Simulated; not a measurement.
# A series of single points on BaGaGeH

System: BaGaGeH (P3m1, 4 atoms in the cell).
Method: DFT PBEsol, scalar-relativistic, plane waves, PAW, no spin polarisation.

The 5 runs differ only in the geometry, by a strain of the cell at fixed fractional positions. Against run 3, the strain is εzz = η. The structure derives from an entry of the Crystallography Open Database.

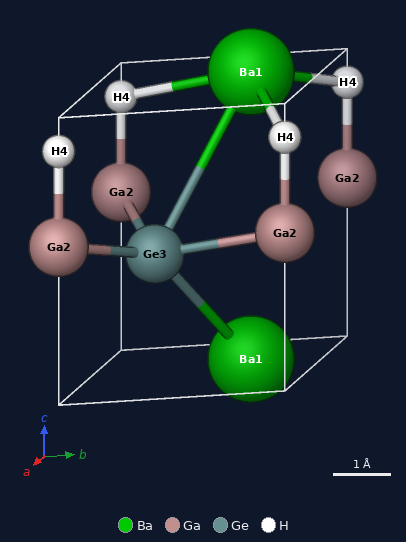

Figure 1. The structure of run 3 (ball-and-stick view of the cell of the calculation, seen slightly off an axis; atoms are numbered from 1 in the order of the input). An atom can appear more than once, as a periodic image.

### Input of run 3
```yaml
crystal:
  lattice:
    - [4.1570083703, 0.0, 0.0]
    - [-2.0785041851, 3.6000748524, 0.0]
    - [0.0, 0.0, 5.2687]
  atoms:
    - { symbol: Ba, position: [0.3333333333, 0.6666666667, 0.0] }
    - { symbol: Ga, position: [0.0, 0.0, 0.5506] }
    - { symbol: Ge, position: [0.6666666667, 0.3333333333, 0.4463] }
    - { symbol: H, position: [0.0, 0.0, 0.883] }
basis:
  ecutwfc: 420
kpoints:
  mp_grid: { grid: [12, 12, 10] }
hamiltonian:
  xc: pbesol
scf:
  occupations: { method: gaussian, width: 0.15 }
output:
  forces: true
  stress: true
  eigenvalues: true
```

Command:
```bash
dft run input.yaml --threads 1 --pin off --max-ram 2560MiB --backend cpu --events-out ev --progress --plain --runs-dir out
```

Lattice vectors (Å) and fractional positions of run 3:
```
   4.157008    0.000000    0.000000
  -2.078504    3.600075    0.000000
   0.000000    0.000000    5.268700
Ba  0.333333  0.666667  0.000000
Ga  0.000000  0.000000  0.550600
Ge  0.666667  0.333333  0.446300
H   0.000000  0.000000  0.883000
```

Run 4 differs from it as follows:
```diff
-    - [0.0, 0.0, 5.2687]
+    - [0.0, 0.0, 5.4004175]
```

### Results, with one run withheld

```tsv
run	strain parameter η (%)	free energy per atom, from the lowest run given (meV)	pressure (GPa)	gap on the mesh (eV)
1	−5.0000	12.06	6.21	0.57
2	−2.5000	2.03	4.57	0.52
3	0.0000	0.00	3.18	0.47
4	2.5000	?	?	?
5	5.0000	15.13	1.03	0.37
```

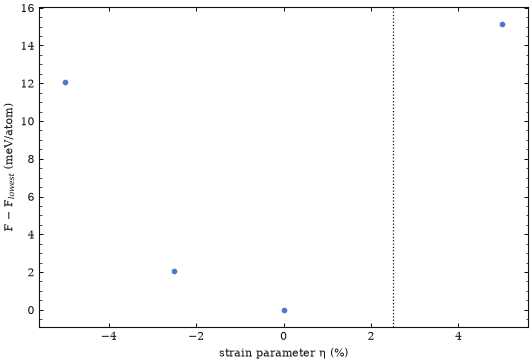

Figure 2. Free energy per atom of the runs given; the dotted line marks run 4.

Fit the runs given and predict run 4.

A quadratic polynomial in the coordinate, fitted to the 4 runs given, misses them by at most 0.35 meV per atom. With x = η + 0.6250, it reads F = −0.24933 − 0.36619 x + 0.55255 x² (meV per atom). At run 4 it gives 4.00 meV per atom, and the run itself gives 4.72. The fit has its minimum at η = −0.2936 %. The fit misses that run by 0.72 meV per atom. The gap on the mesh goes, without turning, from 0.57 eV in run 1 to 0.37 eV in run 5; run 4 has 0.42 eV. These are gaps of this functional on this mesh, which can miss the band edges; they aren't the measured gap.

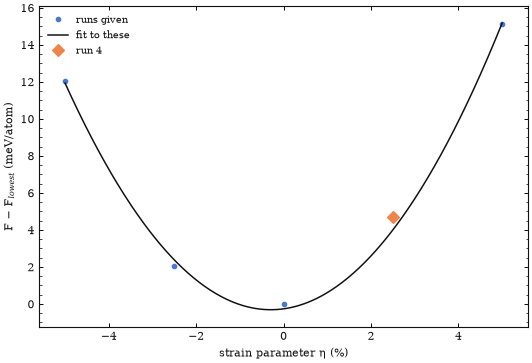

Figure 3. The fit and the withheld run.

### Output, shortened to warnings, some set-up lines, iterations and results (run 4)
```
Basis set: ecut = 420 eV, 1573 PW (Γ), exchange–correlation on 60×60×80 points (8 copies of the dense FFT grid, shifted against one another)
Symmetry: 6 space group operations
k-points: 162 of 1440 (time reversal used)
Initial density: superposition of atomic densities (neutral atoms: chi_scale 0, normalization atom), corrected by the library's trained network
[...]
SCF iter   1: F=—  HF=-13877.077660 eV  |F-HF|=—  |Δ(HF+E_count)|=         —  Δρ=4.98e-3  dr2=2.19e-2  ethr=1.77e-3  ⟨swp⟩=7.1  Hψ=18262  notcnv=0
SCF iter   2: F=—  HF=-13877.070499 eV  |F-HF|=—  |Δ(HF+E_count)|=   7.16e-3  Δρ=2.38e-3  dr2=5.39e-3  ethr=5.76e-5  ⟨swp⟩=2.0  Hψ=5310  notcnv=0
SCF iter   3: F=—  HF=-13877.069095 eV  |F-HF|=—  |Δ(HF+E_count)|=   1.40e-3  Δρ=3.50e-4  dr2=1.45e-4  ethr=1.42e-5  ⟨swp⟩=2.0  Hψ=4514  notcnv=0
SCF iter   4: F=—  HF=-13877.069100 eV  |F-HF|=—  |Δ(HF+E_count)|=   4.71e-6  Δρ=9.18e-5  dr2=1.01e-5  ethr=3.83e-7  ⟨swp⟩=2.1  Hψ=5078  notcnv=0
SCF iter   5: F=—  HF=-13877.069103 eV  |F-HF|=—  |Δ(HF+E_count)|=   3.81e-6  Δρ=6.62e-5  dr2=2.15e-6  ethr=2.67e-8  ⟨swp⟩=2.0  Hψ=6653  notcnv=0
SCF iter   6: F=—  HF=-13877.069101 eV  |F-HF|=—  |Δ(HF+E_count)|=   2.41e-6  Δρ=1.62e-5  dr2=1.78e-7  ethr=5.66e-9  ⟨swp⟩=2.0  Hψ=6642  notcnv=0
SCF iter   7: F=-13877.069101 eV  HF=-13877.069101 eV  |F-HF|=1.10e-8  |Δ(HF+E_count)|=   1.31e-9  Δρ=4.55e-6  dr2=1.47e-8  ethr=2.63e-10  ⟨swp⟩=5.8  Hψ=17888  notcnv=0
SCF 1 converged in 7 iterations: F = -13877.069101 eV  dr2 = 1.47e-8
SCF converged after 7 iterations
Free energy (F): -13877.069101 eV
Harris-Foulkes:  -13877.069101 eV  (|F-HF|=1.10e-8)
Internal energy: -13877.069005 eV  (E = F + TS)
E sigma→0 (E₀):  -13877.069053 eV
Entropy (-TS):   -0.000096 eV (-0.024 meV/atom)
Fermi energy:    9.514105 eV
--- Per-component energies (eV) ---
  E_band       = -206.947019
  E_kinetic    = 412.608521
  E_local      = -5125.869720  (includes V_loc(G=0)·N_el)
  E_nonlocal   = 904.377470
  E_hartree    = 2317.249955
  E_xc         = -321.488617
  E_vxc        = -273.008368  (∫ρ·V_xc dr)
  E_paw        = -9068.026081  (= ΣΔE_a)
  E_vpaw       = -759.557270  (= ΣTr[D̂ρ^β])
  E_aug_tail   = -0.000952  (compensation charges beyond the density's cutoff)
  E_ewald      = -2997.851929
  E_core_change = 1.932347  (= ΣΔE_core)
  E_smearing   = -0.000096  (= −TS)
  E_closure    = -0.000000  (closes the sum)
  Σ components = -13877.069101   (vs F -13877.069101, Δ=0.00e0)
--- Forces (eV/Å), atoms counted from 1 ---
  atom   1  Ba     0.00000000    -0.00000000    -0.03204267
  atom   2  Ga    -0.00000000     0.00000000     0.07730504
  atom   3  Ge     0.00000000    -0.00000000     0.13692626
  atom   4  H     -0.00000000    -0.00000000    -0.18222707
  max |Σ_I F_I| component: 3.84e-5 eV/Å
--- Stress (GPa, compression-positive) ---
        4.269454       0.000000       0.000000
        0.000000       4.269454       0.000000
        0.000000       0.000000      -2.512079
  P = ⅓ Tr σ = 2.0089 GPa (20.089 kbar)
```

Timing: 5 timed runs behind this (PBEsol single point; inputs of 4 atoms) took 24 to 30 s of wall time each (median 24 s), on one thread of Arm Neoverse V2. The hosts were shared, so the times are rough. The program was a development build.
